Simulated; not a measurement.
## Geometry relaxation of Sn$_{32}$O$_{32}$F (part 1 of 4)

Sn$_{32}$O$_{32}$F (defect cell, 65 atoms in the cell), computed with DFT PBE, scalar-relativistic, plane waves, PAW, spin-polarised.

The structure derives from an entry of the Crystallography Open Database.

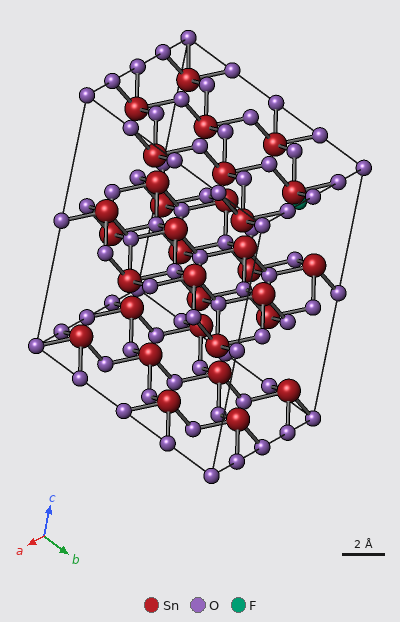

Fig. 1: The starting structure (ball-and-stick view of the cell of the calculation, seen slightly off an axis). An atom can appear more than once, as a periodic image. Near neighbours in the periodic cell (some may lie outside the picture): Sn has 4 O at 2.17 to 2.28 Å; Sn has 1 F at 1.54 to 2.22 Å and 4 O at 2.19 to 2.25 Å; O has 4 Sn at 2.17 to 2.28 Å; F has 2 Sn at 1.54 to 2.22 Å.

**Input file**
```yaml
crystal:
  lattice:
    - [-7.5972, -7.5972, 0.0]
    - [7.5972, -7.5972, 0.0]
    - [0.0, 7.5972, 9.6816]
  atoms:
    - { symbol: Sn, position: [0.934225, 0.184225, 0.61845] }
    - { symbol: Sn, position: [0.934225, 0.184225, 0.11845] }
    - { symbol: Sn, position: [0.684225, 0.434225, 0.61845] }
    - { symbol: Sn, position: [0.934225, 0.684225, 0.11845] }
    - { symbol: Sn, position: [0.434225, 0.184225, 0.61845] }
    - { symbol: Sn, position: [0.684225, 0.434225, 0.11845] }
    - { symbol: Sn, position: [0.9326466772, 0.6848148572, 0.6196986595], spin: 0.5 }
    - { symbol: Sn, position: [0.434225, 0.184225, 0.11845] }
    - { symbol: Sn, position: [0.684225, 0.934225, 0.11845] }
    - { symbol: Sn, position: [0.184225, 0.434225, 0.61845] }
    - { symbol: Sn, position: [0.434225, 0.684225, 0.11845] }
    - { symbol: Sn, position: [0.684225, 0.934225, 0.61845] }
    - { symbol: Sn, position: [0.184225, 0.434225, 0.11845] }
    - { symbol: Sn, position: [0.434225, 0.684225, 0.61845] }
    - { symbol: Sn, position: [0.184225, 0.934225, 0.11845] }
    - { symbol: Sn, position: [0.184225, 0.934225, 0.61845] }
    - { symbol: Sn, position: [0.815775, 0.315775, 0.38155] }
    - { symbol: Sn, position: [0.565775, 0.065775, 0.38155] }
    - { symbol: Sn, position: [0.815775, 0.315775, 0.88155] }
    - { symbol: Sn, position: [0.565775, 0.065775, 0.88155] }
    - { symbol: Sn, position: [0.815775, 0.815775, 0.88155] }
    - { symbol: Sn, position: [0.315775, 0.315775, 0.38155] }
    - { symbol: Sn, position: [0.565775, 0.565775, 0.88155] }
    - { symbol: Sn, position: [0.815775, 0.815775, 0.38155] }
    - { symbol: Sn, position: [0.065775, 0.065775, 0.38155] }
    - { symbol: Sn, position: [0.315775, 0.315775, 0.88155] }
    - { symbol: Sn, position: [0.565775, 0.565775, 0.38155] }
    - { symbol: Sn, position: [0.0654889566, 0.070690078, 0.8842665958] }
    - { symbol: Sn, position: [0.3147319863, 0.8188401114, 0.8801311862], spin: 0.5 }
    - { symbol: Sn, position: [0.0655396469, 0.5655169716, 0.8832942761] }
    - { symbol: Sn, position: [0.315775, 0.815775, 0.38155] }
    - { symbol: Sn, position: [0.065775, 0.565775, 0.38155] }
    - { symbol: O, position: [0.0, 0.0, 0.0] }
    - { symbol: O, position: [0.0, 0.0, 0.5] }
    - { symbol: O, position: [0.003381752, 0.5060318777, 0.5021502846], spin: 0.5 }
    - { symbol: O, position: [0.5, 0.0, 0.0] }
    - { symbol: O, position: [0.75, 0.25, 0.5] }
    - { symbol: O, position: [0.0, 0.5, 0.0] }
    - { symbol: O, position: [0.5, 0.0, 0.5] }
    - { symbol: O, position: [0.75, 0.25, 0.0] }
    - { symbol: O, position: [0.5, 0.5, 0.5] }
    - { symbol: O, position: [0.75, 0.75, 0.0] }
    - { symbol: O, position: [0.25, 0.25, 0.5] }
    - { symbol: O, position: [0.5, 0.5, 0.0] }
    - { symbol: O, position: [0.75, 0.75, 0.5] }
    - { symbol: O, position: [0.25, 0.25, 0.0] }
    - { symbol: O, position: [0.2497070585, 0.7505886427, -0.0046270581], spin: 0.5 }
    - { symbol: O, position: [0.25, 0.75, 0.5] }
    - { symbol: O, position: [0.75, 0.0, 0.0] }
    - { symbol: O, position: [0.0, 0.25, 0.5] }
    - { symbol: O, position: [0.75, 0.0, 0.5] }
    - { symbol: O, position: [0.0, 0.25, 0.0] }
    - { symbol: O, position: [0.75, 0.5, 0.5] }
    - { symbol: O, position: [0.0, 0.75, 0.0] }
    - { symbol: O, position: [0.2458743077, -0.0025978355, -0.0017821475], spin: 0.5 }
    - { symbol: O, position: [0.5, 0.25, 0.5] }
    - { symbol: O, position: [0.75, 0.5, 0.0] }
    - { symbol: O, position: [0.0023290599, 0.7519453425, 0.5054085938], spin: 0.5 }
    - { symbol: O, position: [0.25, 0.0, 0.5] }
    - { symbol: O, position: [0.5, 0.25, 0.0] }
    - { symbol: O, position: [0.25, 0.5, 0.5] }
    - { symbol: O, position: [0.5, 0.75, 0.0] }
    - { symbol: O, position: [0.25, 0.5, 0.0] }
    - { symbol: O, position: [0.5, 0.75, 0.5] }
    - { symbol: F, position: [0.0789371514, 0.7494742558, 0.7509511296], spin: 0.5 }
magnetization:
  spin_polarized: true
basis:
  ecutwfc: 420
  fft_grid_basis: typed
kpoints:
  mp_grid: { grid: [1, 1, 1] }
hamiltonian:
  xc: pbe
  pseudopotentials: { kind: paw }
scf:
  occupations: { method: gaussian, width: 0.05 }
output:
  forces: true
  stress: false
  eigenvalues: false
  bader: false
  write_density: false
  volumetric_format: npy
  populations: true
relax:
  adjacent_minimum: "off"
  max_steps: 30
  f_tol: 0.05
```

Run on 8 threads of Arm Neoverse V1, 24 GiB of memory available, shared host.

Run as:
```bash
dft run input.yaml --threads 8 --pin off --max-ram 16384MiB --backend cpu --events-out ev --progress --plain --runs-dir out
```

**What the program printed**
```
settings of this run that can trade accuracy for cost: output.eigenvalues: false. Do not mix this run's numbers with those of runs without the same settings; the input reference describes each key
Engine: dft, aarch64-unknown-linux-gnu
Pseudopotentials: kind: paw
Pseudopotential: Sn, paw, valence charge 14, recommended cutoff 420 eV (normal), Sn.paw
Pseudopotential: O, paw, valence charge 6, recommended cutoff 420 eV (normal), O.paw
Pseudopotential: F, paw, valence charge 7, recommended cutoff 420 eV (normal), F.paw
Functional definition: PBE
  parameter kappa = 0.804
  parameter beta = 0.06672455060314922
  exchange = pbe_x(kappa = kappa, mu = beta*pi^2/3)
  correlation = pbe_c(beta = beta)
Crystal: 65 atoms, lattice volume = 1117.594 Å³
Basis set: ecut = 420 eV, 21881 PW (Γ), exchange–correlation on 144×144×180 points (8 copies of the dense FFT grid, shifted against one another)
Bands: 391, of which v1, the nominal top of the filled ones, is band 324 counted from 1 (323 counted from 0)
Symmetry: 1 space group operations
Space group: P1 (ITA 1), of the structure as read, at distance tolerance 1.0e-4 Å
Magnetic group: BNS 1.1 (UNI 1), of the structure as read, at distance tolerance 1.0e-4 Å
k-points: 1
Non-local potential: Sn, projectors of the file, l = 0: 2, l = 1: 2, l = 2: 2, l = 3: 2
Non-local potential: O, projectors of the file, l = 0: 2, l = 1: 2, l = 2: 1
Non-local potential: F, projectors of the file, l = 0: 2, l = 1: 2, l = 2: 1
PAW form: soft (Blöchl's): semilocal exchange-correlation on the pseudo side does not see the compensation charge
PAW one-centre angular grid: Sn, 590 points (default); XC on 64 Gauss nodes
PAW one-centre angular grid: O, 110 points (default); XC on 64 Gauss nodes
PAW one-centre angular grid: F, 110 points (default); XC on 64 Gauss nodes
Initial density: superposition of atomic densities (chi_scale 0.1, normalization cell, long waves kept (reshape's long-wave potential 0.65 eV rms))
Starting moments: Σ|m| = 3.5 μB on 7 of 65 sites
Initial wavefunctions: pseudopotential atomic-orbital guess
Functional: x = pbe(κ = 0.804, μ = 0.2195149727645171), c = pbe(β = 0.06672455060314922)
SCF iter   1: F=—  HF=-211756.535801 eV  |F-HF|=—  |Δ(HF+E_count)|=         —  Δρ=4.54e-2 (↑4.13e-2 ↓4.54e-2)  dr2=1.60e2  dr2_m=1.03e0  M=1.000 μB ∫|m|=2.063 μB  β_m=0.30  ethr=3.10e-3  ⟨swp⟩=6.0  Hψ=3349  notcnv=0  defer=39
preconditioner: auto → Resta (q_TF=auto, 2.491 Å⁻¹)  ε∞=3.3  [insulator: Δε(μ)=0.179 eV  Ē_g=18.586 eV  σ=0.050 eV  W_gap=0.99  n_scr=290 (ndim 8)  ℏωp=28.3 eV  f_vac=0.000  D(μ)=0.92/eV (n_scr^D=0)  ε∞_Penn≈3.3]
spin=Collinear: Resta preconditioning applied to the charge; magnetization (m = ρ↑ − ρ↓) channel mixes plain (no charge-response kernel on spin).
SCF iter   2: F=—  HF=-211739.812680 eV  |F-HF|=—  |Δ(HF+E_count)|=    1.67e1  Δρ=2.54e-2 (↑1.86e-2 ↓2.54e-2)  dr2=1.89e1  dr2_m=9.02e-1  M=0.254 μB ∫|m|=0.687 μB  β_m=0.30  ethr=3.10e-3  ⟨swp⟩=4.0  Hψ=2104  notcnv=0  defer=118
preconditioner: auto → Kerker (q_TF=auto, 2.491 Å⁻¹)  [metal: Δε(μ)=0.019 eV  Ē_g=18.547 eV  σ=0.050 eV  W_gap=0.21  n_scr=290 (ndim 8)  ℏωp=28.2 eV  f_vac=0.000  D(μ)=26.73/eV (n_scr^D=154)]
spin=Collinear: Kerker preconditioning applied to the charge; magnetization (m = ρ↑ − ρ↓) channel mixes plain (no charge-response kernel on spin).
SCF iter   3: F=—  HF=-211737.650486 eV  |F-HF|=—  |Δ(HF+E_count)|=    2.16e0  Δρ=1.67e-2 (↑1.33e-2 ↓1.67e-2)  dr2=1.06e1  dr2_m=4.83e-1  M=0.254 μB ∫|m|=0.592 μB  β_m=0.30  ethr=2.92e-3  ⟨swp⟩=2.0  Hψ=1558  notcnv=0  defer=118
SCF iter   4: F=—  HF=-211735.357593 eV  |F-HF|=—  |Δ(HF+E_count)|=    2.29e0  Δρ=9.51e-3 (↑9.51e-3 ↓5.79e-3)  dr2=1.43e0  dr2_m=2.58e-1  M=0.338 μB ∫|m|=0.564 μB  β_m=0.30  ethr=1.65e-3  ⟨swp⟩=5.0  Hψ=2244  notcnv=0  defer=124
SCF iter   5: F=—  HF=-211735.248226 eV  |F-HF|=—  |Δ(HF+E_count)|=   1.09e-1  Δρ=5.06e-3 (↑4.24e-3 ↓5.06e-3)  dr2=9.07e-1  dr2_m=1.44e-1  M=0.339 μB ∫|m|=0.503 μB  β_m=0.30  ethr=2.20e-4  ⟨swp⟩=4.5  Hψ=1595  notcnv=0  defer=124
SCF iter   6: F=—  HF=-211735.285080 eV  |F-HF|=—  |Δ(HF+E_count)|=   3.69e-2  Δρ=4.21e-3 (↑2.66e-3 ↓4.21e-3)  dr2=2.04e-1  dr2_m=8.00e-2  M=0.322 μB ∫|m|=0.456 μB  β_m=0.30  ethr=1.40e-4  ⟨swp⟩=3.0  Hψ=1442  notcnv=0  defer=124
SCF iter   7: F=—  HF=-211735.266429 eV  |F-HF|=—  |Δ(HF+E_count)|=   1.87e-2  Δρ=2.62e-3 (↑2.13e-3 ↓2.62e-3)  dr2=7.28e-2  dr2_m=4.47e-2  M=0.319 μB ∫|m|=0.427 μB  β_m=0.30  ethr=3.15e-5  ⟨swp⟩=2.0  Hψ=1310  notcnv=0  defer=124
Mixer restart at iter 7: flushing history
spin-set hold released at iteration 7 (site moments contracting): the magnetisation degrees of freedom join the quasi-Newton model from the next iteration; the mixer history was flushed
SCF iter   8: F=—  HF=-211735.270277 eV  |F-HF|=—  |Δ(HF+E_count)|=   3.85e-3  Δρ=1.88e-3 (↑1.64e-3 ↓1.88e-3)  dr2=4.96e-2  dr2_m=2.52e-2  M=0.315 μB ∫|m|=0.403 μB  β_m=0.65  ethr=1.12e-5  ⟨swp⟩=2.0  Hψ=1298  notcnv=0  defer=124
preconditioner: auto → Resta (q_TF=auto, 2.491 Å⁻¹)  ε∞=3.4  [insulator: Δε(μ)=0.336 eV  Ē_g=18.303 eV  σ=0.050 eV  W_gap=0.58  n_scr=290 (ndim 8)  ℏωp=28.2 eV  f_vac=0.009  D(μ)=33.96/eV (n_scr^D=246)  ε∞_Penn≈3.4]
spin=Collinear: Resta preconditioning applied to the charge; magnetization (m = ρ↑ − ρ↓) channel mixes plain (no charge-response kernel on spin).
SCF iter   9: F=—  HF=-211735.287302 eV  |F-HF|=—  |Δ(HF+E_count)|=   1.70e-2  Δρ=6.66e-4 (↑6.66e-4 ↓6.28e-4)  dr2=2.89e-2  dr2_m=8.06e-4  M=0.309 μB ∫|m|=0.345 μB  β_m=0.60  ethr=7.66e-6  ⟨swp⟩=2.0  Hψ=1375  notcnv=0  defer=124
SCF iter  10: F=—  HF=-211735.286453 eV  |F-HF|=—  |Δ(HF+E_count)|=   8.49e-4  Δρ=3.04e-4 (↑2.91e-4 ↓3.04e-4)  dr2=6.20e-3  dr2_m=1.03e-4  M=0.308 μB ∫|m|=0.336 μB  β_m=0.58  ethr=4.47e-6  ⟨swp⟩=2.0  Hψ=1371  notcnv=0  defer=124
SCF iter  11: F=—  HF=-211735.286571 eV  |F-HF|=—  |Δ(HF+E_count)|=   1.19e-4  Δρ=1.07e-4 (↑1.02e-4 ↓1.07e-4)  dr2=5.27e-4  dr2_m=2.35e-5  M=0.312 μB ∫|m|=0.337 μB  β_m=0.68  ethr=9.58e-7  ⟨swp⟩=2.0  Hψ=1374  notcnv=0  defer=124
SCF iter  12: F=—  HF=-211735.286925 eV  |F-HF|=—  |Δ(HF+E_count)|=   3.53e-4  Δρ=4.92e-5 (↑4.92e-5 ↓4.44e-5)  dr2=1.15e-4  dr2_m=2.40e-6  M=0.317 μB ∫|m|=0.341 μB  β_m=0.66  ethr=8.14e-8  ⟨swp⟩=2.0  Hψ=1308  notcnv=0  defer=124
SCF iter  13: F=—  HF=-211735.286978 eV  |F-HF|=—  |Δ(HF+E_count)|=   5.34e-5  Δρ=2.37e-5 (↑2.37e-5 ↓2.21e-5)  dr2=1.95e-5  dr2_m=1.29e-6  M=0.321 μB ∫|m|=0.345 μB  β_m=0.65  ethr=9.66e-9  ⟨swp⟩=2.0  Hψ=2340  notcnv=0
SCF iter  14: F=—  HF=-211735.286989 eV  |F-HF|=—  |Δ(HF+E_count)|=   1.09e-5  Δρ=1.21e-5 (↑1.21e-5 ↓1.07e-5)  dr2=2.71e-6  dr2_m=8.33e-7  M=0.325 μB ∫|m|=0.349 μB  β_m=0.72  ethr=3.02e-9  ⟨swp⟩=3.0  Hψ=1699  notcnv=0
SCF iter  15: F=—  HF=-211735.286995 eV  |F-HF|=—  |Δ(HF+E_count)|=   6.26e-6  Δρ=9.65e-6 (↑9.65e-6 ↓7.97e-6)  dr2=1.13e-6  dr2_m=5.54e-7  M=0.329 μB ∫|m|=0.353 μB  β_m=0.77  ethr=4.19e-10  ⟨swp⟩=3.0  Hψ=1666  notcnv=0
SCF iter  16: F=—  HF=-211735.287000 eV  |F-HF|=—  |Δ(HF+E_count)|=   4.64e-6  Δρ=7.46e-6 (↑7.46e-6 ↓6.18e-6)  dr2=1.57e-7  dr2_m=4.54e-7  M=0.334 μB ∫|m|=0.359 μB  β_m=0.88  ethr=1.74e-10  ⟨swp⟩=3.0  Hψ=1550  notcnv=0
SCF iter  17: F=—  HF=-211735.287005 eV  |F-HF|=—  |Δ(HF+E_count)|=   4.69e-6  Δρ=6.91e-6 (↑6.91e-6 ↓5.95e-6)  dr2=1.22e-7  dr2_m=4.06e-7  M=0.340 μB ∫|m|=0.365 μB  β_m=0.94  ethr=2.43e-11  ⟨swp⟩=3.0  Hψ=1537  notcnv=0
SCF iter  18: F=-211735.287010 eV  HF=-211735.287009 eV  |F-HF|=1.41e-6  |Δ(HF+E_count)|=   4.22e-6  Δρ=6.44e-6 (↑6.44e-6 ↓5.87e-6)  dr2=1.24e-7  dr2_m=3.65e-7  M=0.347 μB ∫|m|=0.372 μB  ethr=1.89e-11  ⟨swp⟩=3.0  Hψ=1344  notcnv=0
WARN: the net moment that the starting moments add up to was not kept: the SCF closed with a net magnetisation of 3.4e-1 μB in size, at most 0.1 of the 3.5 μB that the starting moments add up to as vectors. Its absolute magnetisation is 3.8e-1 μB, where they sum to 3.5 μB in size (7 sites): that figure counts also what cancels out within the cell. The system's net moment may be that small; this SCF shows only that its start led to no larger one. To try another start: change the starting moments (crystal.atoms[].spin, magnetization.per_species, magnetization.initial_magnetization, or on a non-collinear deck that types none of these the spinor_matrix: blocks that start its atoms; where the total moment is fixed, keep their sum and leave initial_magnetization as it is; typed ones take the place of any that the run laid by itself, positive ones on a crystal's lanthanoids without a Hubbard term where scf.initial_density.shell_occupations: [] is typed); see also scf.mixing.spin_hold.
SCF 1 converged in 18 iterations: F = -211735.287010 eV  dr2 = 1.24e-7
  greatest PAW one-centre occupation: 0.996 electrons in one spin orbital (limit 2), on the Sn atom at site 6 (counted from 0), in its partial waves of l = 2
relax step   1: F+E_penalty+E_count = -211735.28701024 eV  Δ(F+E_penalty+E_count) = +0.000e0 eV  max|allowed force component| = 2.335e1 eV/Å  Δτ_max = 0.0000 Å  (18 SCF iters, dr2 threshold 6.25e-5 eV, accepted)
Initial density: handed on by an earlier stage of this run
Starting moments: Σ|m| = 3.5 μB on 7 of 65 sites; this step starts from the density that it was given
Initial wavefunctions: those handed on with the density
iter 1 solved again at ethr=8.93e-5 eV; its pass at ethr=3.10e-3 eV (dr2=5.78e-1 eV) is discarded
```

The run behind this (65 atoms in its input) took 3 min on 8 threads of Arm Neoverse V1. The machine was shared, and the program was a development build.
